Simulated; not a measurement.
# AlO₂ (doublet): wave-function methods side by side at a displaced geometry (v2), cc-pVDZ

How much of the correlation energy of AlO₂ (doublet) does each wave-function method recover here?

The runs use an electronic-structure code, Gaussian basis; cc-pVDZ, core rule «outside noble gas», up to 7 orbitals frozen.

To be run: UHF; CCSD(T) on ROHF; CCSD(T) on UHF; BCCD(T) on ROHF; CISD; CCSDT(Q) on ROHF; CCSDT(Q) on UHF.

35 further runs of the same task are left out: 12 for a known fault of the program, 7 that didn't finish, 16 set aside as unsound or not needed.

## (1) The geometry

The geometry is a PBE0/def2-TZVP stationary point (not a proven minimum) with its atoms shifted at random (size 0.100 Å).

3 atoms, charge 0, spin multiplicity 2.

Atoms are counted from 1 here; the program's logs count them from 0.

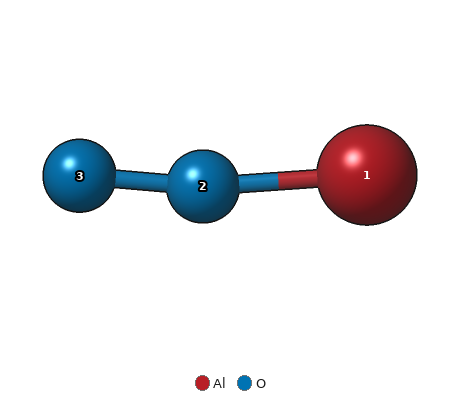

The structure; aluminium red, oxygen blue; atoms are numbered from 1 in the order of the file.

Coordinates:

```csv
atom,x (Å),y (Å),z (Å)
Al1,0.0844,0.0052,1.5819
O2,-0.0805,0.0136,-0.1398
O3,-0.0039,-0.0188,-1.4421
```

In the tables R marks a restricted open-shell determinant and U an unrestricted one; energies count from the table's Hartree-Fock row.

## (2) UHF

File in.yaml:

```yaml
crystal:
  periodic: [false, false, false]
  atoms:
    - {symbol: Al, position_ang: [0.084376, 0.005225, 1.581943]}
    - {symbol: O, position_ang: [-0.080498, 0.013599, -0.139809]}
    - {symbol: O, position_ang: [-0.003878, -0.018825, -1.442134]}
basis:
  gaussian: {orbitals: cc-pVDZ}
magnetization: {spin_polarized: true, initial_magnetization: 1}
hamiltonian: {xc: hf}
output: {orbitals: {seedname: orbitals}}
```

The run is started by

```
> dft run in.yaml --threads 1 --pin off --events-out ev --progress --plain --max-ram 2393MiB
```

Log:

```text
Functional definition: HF
  name "HF"
  cite "Fock, Z. Phys. 61, 126 (1930) doi:10.1007/BF01340294"
  parent pbe
  exchange = exact_x
  correlation = 0
442 factors; integrals over basis functions are off by at most 6.7e-4 eV
mean field evaluation 1: about -10652.4069 eV, gradient 1.5e1 eV
mean field evaluation 2: about -10652.4797 eV, gradient 1.5e1 eV
mean field evaluation 4: about -10654.4043 eV, gradient 2.8e0 eV
mean field evaluation 8: about -10654.6260 eV, gradient 5.7e-1 eV
mean field evaluation 16: about -10654.6343 eV, gradient 1.3e-5 eV
mean field evaluation 32: about -10654.6250 eV, gradient 1.6e0 eV
mean field evaluation 64: about -10654.6349 eV, gradient 3.6e-3 eV
mean field evaluation 96: about -10654.6343 eV, gradient 5.6e-4 eV
mean field evaluation 128: about -10654.6323 eV, gradient 1.2e-1 eV
mean field evaluation 160: about -10654.6114 eV, gradient 8.1e-1 eV
mean field evaluation 192: about -10654.6340 eV, gradient 1.0e-1 eV
mean field evaluation 224: about -10654.6354 eV, gradient 1.3e-5 eV
mean field -10654.63538325 eV, -391.5506283630 hartree, gradient 5.8e-6 eV, S^2 0.758389; 3 other end points of the search recorded, 0 dependent functions left out
reference -10654.63538325 eV, -391.5506283630 hartree; 15, 14 occupied and 31, 32 virtual orbitals, 442 factors
Total energy: -10654.63538325 eV, -391.5506283630 hartree
```

Wall time 2.3 s (1 thread of Arm Neoverse V1, shared host).

From the report: ⟨S²⟩ of the determinant 0.758 (pure doublet: 0.75).

## (3) CCSD(T) on ROHF

in.yaml, as its differences from that of step 2:

```diff
@@ -8,4 +8,4 @@
   gaussian: {orbitals: cc-pVDZ}
-magnetization: {spin_polarized: true, initial_magnetization: 1}
-hamiltonian: {xc: hf}
-output: {orbitals: {seedname: orbitals}}
+magnetization: {spin_polarized: false, initial_magnetization: 1}
+correlation: {method: ccsd_t, electrons: outside_noble_gas}
+output: {forces: true}
```

Launched as before.

Log (excerpt; [...] marks lines left out):

```text
Functional definition: HF
  name "HF"
  cite "Fock, Z. Phys. 61, 126 (1930) doi:10.1007/BF01340294"
  parent pbe
[...]
442 factors; integrals over basis functions are off by at most 6.7e-4 eV
[...]
mean field -10654.48785585 eV, -391.5452068313 hartree, gradient 2.0e-10 eV, S^2 0.750000; 7 other end points of the search recorded, 0 dependent functions left out
[...]
determinant -10654.48785585 eV, -391.5452068313 hartree, with singles and doubles -10665.58370127 eV, -391.9529716295 hartree
determinant -10654.48653905 eV, -391.5451584397 hartree, with singles and doubles -10665.58359470 eV, -391.9529677130 hartree
determinant -10654.48785585 eV, -391.5452068313 hartree, with singles and doubles -10665.59090735 eV, -391.9532364479 hartree
determinant -10654.48653905 eV, -391.5451584397 hartree, with singles and doubles -10665.59091795 eV, -391.9532368373 hartree
[...]
7 core orbitals not correlated: weight in the atoms' cores, before any rotation towards them, 1.000 or more for the frozen orbitals, at most 0.000 for the correlated occupied ones
reference -10654.48653905 eV, -391.5451584397 hartree; 8, 7 occupied and 31, 32 virtual orbitals, 442 factors
second order -10.30481812 eV of doubles, -0.09997587 eV of singles
cycle   1  -11.10438231 eV  change   -3.4e-6 eV  update   2.2e-6
cycle   2  -11.10438221 eV  change    1.1e-7 eV  update   1.5e-6
perturbative correction -0.31199057 eV, -0.0114654418 hartree
[...]
Total energy: -10665.90291182 eV, -391.9647024008 hartree
Atom 0 at     0.084376     0.005225     1.581943 Å, force     0.093312    -0.003524     1.064032 eV/Å
Atom 1 at    -0.080498     0.013599    -0.139809 Å, force    -0.131446     0.022277    -0.223088 eV/Å
Atom 2 at    -0.003878    -0.018825    -1.442134 Å, force     0.038134    -0.018754    -0.840945 eV/Å
Dipole moment:     0.033402    -0.001611     0.355094 e Å
```

Run time: 11 s. Hardware: 1 thread of Arm Neoverse V1, shared host.

From the report: correlation -11.4164 eV; T1 0.036; largest double amplitude 0.11.

## (4) CCSD(T) on UHF

in.yaml, as its differences from that of step 3:

```diff
@@ -8,3 +8,3 @@
   gaussian: {orbitals: cc-pVDZ}
-magnetization: {spin_polarized: false, initial_magnetization: 1}
+magnetization: {spin_polarized: true, initial_magnetization: 1}
 correlation: {method: ccsd_t, electrons: outside_noble_gas}
```

Launched as before.

Log (excerpt; [...] marks lines left out):

```text
Functional definition: HF
  name "HF"
  cite "Fock, Z. Phys. 61, 126 (1930) doi:10.1007/BF01340294"
  parent pbe
[...]
442 factors; integrals over basis functions are off by at most 6.7e-4 eV
[...]
mean field -10654.63538325 eV, -391.5506283631 hartree, gradient 2.6e-6 eV, S^2 0.758389; 15 other end points of the search recorded, 0 dependent functions left out
determinant -10654.63538325 eV, -391.5506283631 hartree, with singles and doubles -10665.58742264 eV, -391.9531083870 hartree
determinant -10654.63434088 eV, -391.5505900567 hartree, with singles and doubles -10665.58737551 eV, -391.9531066554 hartree
determinant -10652.16608056 eV, -391.4598831629 hartree, with singles and doubles -10662.53242822 eV, -391.8408394131 hartree
determinant -10652.16033464 eV, -391.4596720045 hartree, with singles and doubles -10662.53432900 eV, -391.8409092653 hartree
[...]
7 core orbitals not correlated: weight in the atoms' cores, before any rotation towards them, 1.000 or more for the frozen orbitals, at most 0.000 for the correlated occupied ones
reference -10654.63434088 eV, -391.5505900567 hartree; 8, 7 occupied and 31, 32 virtual orbitals, 442 factors
second order -10.23987683 eV of doubles, -0.00000000 eV of singles
cycle   1  -10.96027861 eV  change   -4.0e-6 eV  update   2.0e-6
cycle   2  -10.96027845 eV  change    1.6e-7 eV  update   1.3e-6
perturbative correction -0.30841111 eV, -0.0113338991 hartree
[...]
Total energy: -10665.90303043 eV, -391.9647067595 hartree
Atom 0 at     0.084376     0.005225     1.581943 Å, force     0.093516    -0.003552     1.064800 eV/Å
Atom 1 at    -0.080498     0.013599    -0.139809 Å, force    -0.131653     0.022268    -0.226727 eV/Å
Atom 2 at    -0.003878    -0.018825    -1.442134 Å, force     0.038137    -0.018715    -0.838073 eV/Å
Dipole moment:     0.033376    -0.001602     0.355390 e Å
```

It took 13 s on 1 thread of Arm Neoverse V1, shared host.

From the report: ⟨S²⟩ of the determinant 0.759 (pure doublet: 0.75); correlation -11.2687 eV; T1 0.033; largest double amplitude 0.11.

## (5) BCCD(T) on ROHF

in.yaml, as its differences from that of step 4:

```diff
@@ -8,4 +8,3 @@
   gaussian: {orbitals: cc-pVDZ}
-magnetization: {spin_polarized: true, initial_magnetization: 1}
-correlation: {method: ccsd_t, electrons: outside_noble_gas}
-output: {forces: true}
+magnetization: {spin_polarized: false, initial_magnetization: 1}
+correlation: {method: bccd_t, electrons: outside_noble_gas}
```

Same command.

Log (excerpt; [...] marks lines left out):

```text
Functional definition: HF
  name "HF"
  cite "Fock, Z. Phys. 61, 126 (1930) doi:10.1007/BF01340294"
  parent pbe
[...]
442 factors; integrals over basis functions are off by at most 6.7e-4 eV
[...]
mean field -10654.48785585 eV, -391.5452068313 hartree, gradient 2.0e-10 eV, S^2 0.750000; 7 other end points of the search recorded, 0 dependent functions left out
[...]
determinant -10654.48785585 eV, -391.5452068313 hartree, with singles and doubles -10665.58370127 eV, -391.9529716295 hartree
determinant -10654.48653905 eV, -391.5451584397 hartree, with singles and doubles -10665.58359470 eV, -391.9529677130 hartree
determinant -10654.48785585 eV, -391.5452068313 hartree, with singles and doubles -10665.59090735 eV, -391.9532364479 hartree
determinant -10654.48653905 eV, -391.5451584397 hartree, with singles and doubles -10665.59091795 eV, -391.9532368373 hartree
[...]
7 core orbitals not correlated: weight in the atoms' cores, before any rotation towards them, 1.000 or more for the frozen orbitals, at most 0.000 for the correlated occupied ones
reference -10654.48653905 eV, -391.5451584397 hartree; 8, 7 occupied and 31, 32 virtual orbitals, 442 factors
second order -10.30481812 eV of doubles, -0.09997587 eV of singles
cycle   1  -11.03802165 eV  change    6.6e-2 eV  update   2.3e-2
[...]
cycle  10  -11.05528781 eV  change    1.4e-5 eV  update   1.5e-5
perturbative correction -0.36664901 eV, -0.0134741025 hartree
Total energy: -10665.90847587 eV, -391.9649068758 hartree
```

Wall time 8.5 s (1 thread of Arm Neoverse V1, shared host).

From the report: correlation -11.4219 eV; largest double amplitude 0.11.

## (6) CISD

in.yaml, as its differences from that of step 5:

```diff
@@ -9,2 +9,2 @@
 magnetization: {spin_polarized: false, initial_magnetization: 1}
-correlation: {method: bccd_t, electrons: outside_noble_gas}
+correlation: {active_space: {ras: {orbitals: [7, 1, 31], electrons: 15, max_holes: 2, max_particles: 2}, fixed_orbitals: true}}
```

Same command.

Log (excerpt; [...] marks lines left out):

```text
Functional definition: HF
  name "HF"
  cite "Fock, Z. Phys. 61, 126 (1930) doi:10.1007/BF01340294"
  parent pbe
[...]
442 factors; integrals over basis functions are off by at most 6.7e-4 eV
[...]
mean field -10654.48785585 eV, -391.5452068313 hartree, gradient 2.0e-10 eV, S^2 0.750000; 7 other end points of the search recorded, 0 dependent functions left out
reference -10654.48785585 eV, -391.5452068313 hartree; 15, 14 occupied and 31, 32 virtual orbitals, 442 factors
state -10664.44055376 eV, -391.9109617333 hartree
Total energy: -10664.44055376 eV, -391.9109617333 hartree
```

It took 8.5 s on 1 thread of Arm Neoverse V1, shared host.

From the report: 63,711 determinants.

## (7) CCSDT(Q) on ROHF

in.yaml, as its differences from that of step 6:

```diff
@@ -9,2 +9,2 @@
 magnetization: {spin_polarized: false, initial_magnetization: 1}
-correlation: {active_space: {ras: {orbitals: [7, 1, 31], electrons: 15, max_holes: 2, max_particles: 2}, fixed_orbitals: true}}
+correlation: {method: ccsdt_q, electrons: outside_noble_gas}
```

The command is unchanged.

Log (excerpt; [...] marks lines left out):

```text
Functional definition: HF
  name "HF"
  cite "Fock, Z. Phys. 61, 126 (1930) doi:10.1007/BF01340294"
  parent pbe
[...]
786 factors; integrals over basis functions are off by at most 1.3e-7 eV
[...]
mean field -10654.48799899 eV, -391.5452120917 hartree, gradient 2.0e-10 eV, S^2 0.750000; 7 other end points of the search recorded, 0 dependent functions left out
[...]
determinant -10654.48799899 eV, -391.5452120917 hartree, with singles and doubles -10665.58386304 eV, -391.9529775744 hartree
determinant -10654.48668207 eV, -391.5451636957 hartree, with singles and doubles -10665.58375659 eV, -391.9529736625 hartree
determinant -10654.48799899 eV, -391.5452120917 hartree, with singles and doubles -10665.59106911 eV, -391.9532423924 hartree
determinant -10654.48668207 eV, -391.5451636957 hartree, with singles and doubles -10665.59107964 eV, -391.9532427795 hartree
[...]
7 core orbitals not correlated: weight in the atoms' cores, before any rotation towards them, 1.000 or more for the frozen orbitals, at most 0.000 for the correlated occupied ones
reference -10654.48668207 eV, -391.5451636957 hartree; 8, 7 occupied and 31, 32 virtual orbitals, 786 factors
second order -10.30485899 eV of doubles, -0.09997551 eV of singles
cycle   1  -10.52068326 eV  change   -1.1e-1 eV  update   1.3e-1
[...]
cycle  26  -11.44419218 eV  change   -3.2e-7 eV  update   1.3e-6
perturbative correction -0.03903273 eV, -0.0014344262 hartree
Total energy: -10665.96990698 eV, -391.9671644274 hartree
```

It took 72 s on 1 thread of Arm Neoverse V1, shared host; peak memory 0.82 GiB.

From the report: correlation -11.4832 eV; T1 0.037; largest double amplitude 0.12.

## (8) CCSDT(Q) on UHF

in.yaml, as its differences from that of step 7:

```diff
@@ -8,3 +8,3 @@
   gaussian: {orbitals: cc-pVDZ}
-magnetization: {spin_polarized: false, initial_magnetization: 1}
+magnetization: {spin_polarized: true, initial_magnetization: 1}
 correlation: {method: ccsdt_q, electrons: outside_noble_gas}
```

The command is unchanged.

Log (excerpt; [...] marks lines left out):

```text
Functional definition: HF
  name "HF"
  cite "Fock, Z. Phys. 61, 126 (1930) doi:10.1007/BF01340294"
  parent pbe
[...]
786 factors; integrals over basis functions are off by at most 1.3e-7 eV
[...]
mean field -10654.63552572 eV, -391.5506335989 hartree, gradient 2.6e-6 eV, S^2 0.758389; 15 other end points of the search recorded, 0 dependent functions left out
determinant -10654.63552572 eV, -391.5506335989 hartree, with singles and doubles -10665.58758443 eV, -391.9531143328 hartree
determinant -10654.63448324 eV, -391.5505952885 hartree, with singles and doubles -10665.58753835 eV, -391.9531126396 hartree
determinant -10652.16626485 eV, -391.4598899357 hartree, with singles and doubles -10662.53260829 eV, -391.8408460305 hartree
determinant -10652.16051990 eV, -391.4596788125 hartree, with singles and doubles -10662.53451001 eV, -391.8409159172 hartree
determinant -10651.96274233 eV, -391.4524106208 hartree, with singles and doubles -10661.96504106 eV, -391.8199883196 hartree
determinant -10651.94360628 eV, -391.4517073840 hartree, with singles and doubles -10661.93994938 eV, -391.8190662172 hartree
determinant -10654.63552572 eV, -391.5506335989 hartree, with singles and doubles -10665.59474431 eV, -391.9533774537 hartree
determinant -10654.63448324 eV, -391.5505952885 hartree, with singles and doubles -10665.59477749 eV, -391.9533786730 hartree
7 core orbitals not correlated: weight in the atoms' cores, before any rotation towards them, 1.000 or more for the frozen orbitals, at most 0.000 for the correlated occupied ones
reference -10654.63448324 eV, -391.5505952885 hartree; 8, 7 occupied and 31, 32 virtual orbitals, 786 factors
second order -10.23991759 eV of doubles, -0.00000000 eV of singles
cycle   1  -10.38300886 eV  change   -1.4e-1 eV  update   1.2e-1
[...]
cycle  26  -11.29712231 eV  change   -4.5e-7 eV  update   1.3e-6
perturbative correction -0.04413874 eV, -0.0016220686 hartree
Total energy: -10665.97574429 eV, -391.9673789447 hartree
```

Run time: 64 s. Hardware: 1 thread of Arm Neoverse V1, shared host; peak memory 0.6 GiB.

From the report: ⟨S²⟩ of the determinant 0.759 (pure doublet: 0.75); correlation -11.3413 eV; T1 0.034; largest double amplitude 0.12.

## (9) All levels against the top one

The yardstick is UCCSDT(Q), where the cluster series has nearly closed. Rows without a time come out of other runs: HF, MP2 and CCSD of CCSD(T), CCSDT of CCSDT(Q). The times of RCCSD(T), UCCSD(T) include forces.

Differences are taken before rounding.

```csv
method,energy from the lowest RHF (meV),from UCCSDT(Q) (meV),time
RHF,0.0,+11487.9,
UHF,-147.5,+11340.4,2.3 s
RMP2,-10403.5,+1084.4,
UMP2,-10386.4,+1101.5,
CISD,-9952.7,+1535.2,8.5 s
RCCSD,-11103.1,+384.8,
UCCSD,-11106.8,+381.1,
RCCSD(T),-11415.1,+72.8,11 s
UCCSD(T),-11415.2,+72.7,13 s
BCCD(T),-11420.6,+67.3,8.5 s
RCCSDT,-11443.0,+44.9,
UCCSDT,-11443.7,+44.1,
RCCSDT(Q),-11482.1,+5.8,72 s
UCCSDT(Q),-11487.9,0,64 s
```

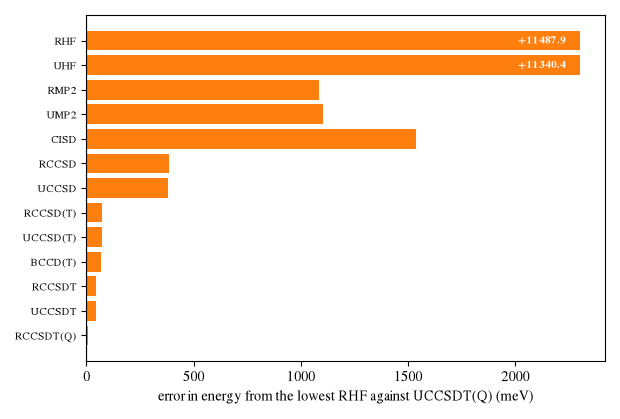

Deviations from UCCSDT(Q), method by method. Bars with a number in them are cut short.

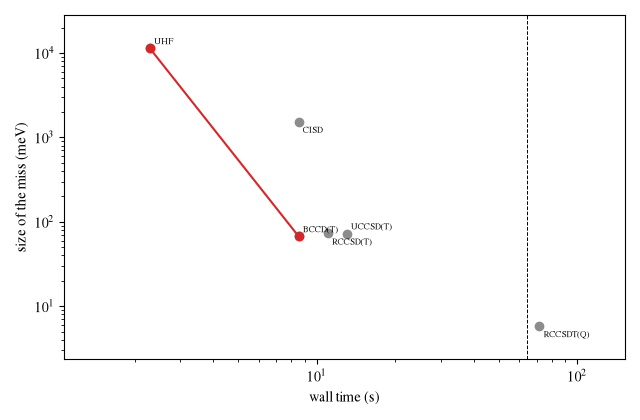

Miss against cost. Red marks the levels that no quicker level drawn beats (of those quicker than the yardstick), and the dashed line is the time of UCCSDT(Q). Times are from a shared host.

## (10) Outcome

| quantity | value |
| --- | --- |
| UCCSDT(Q) below the RHF energy | -11.4879 eV |
| RMP2 from UCCSDT(Q) | +1084.4 meV |
| UMP2 from UCCSDT(Q) | +1101.5 meV |
| RCCSD from UCCSDT(Q) | +384.8 meV |
| RCCSD(T) from UCCSDT(Q) | +72.8 meV |
| UCCSD(T) from UCCSDT(Q) | +72.7 meV |
| RCCSDT(Q) from UCCSDT(Q) | +5.8 meV |
| levels within 1 kcal/mol (43 meV) | RCCSDT(Q) |
| T1 diagnostic | 0.036 |

What this shows: RCCSD(T) misses by +72.8 meV, 0.6 % of the correlation energy. These misses are within one basis, not against nature; the frozen cores of restricted and unrestricted runs differ, which can shift their rows.

For cost: BCCD(T) gets within 67.3 meV in 8.5 s, where UCCSDT(Q) took 64 s; the quickest level in the cost chart, UHF, takes 2.3 s and misses by 11340.4 meV.
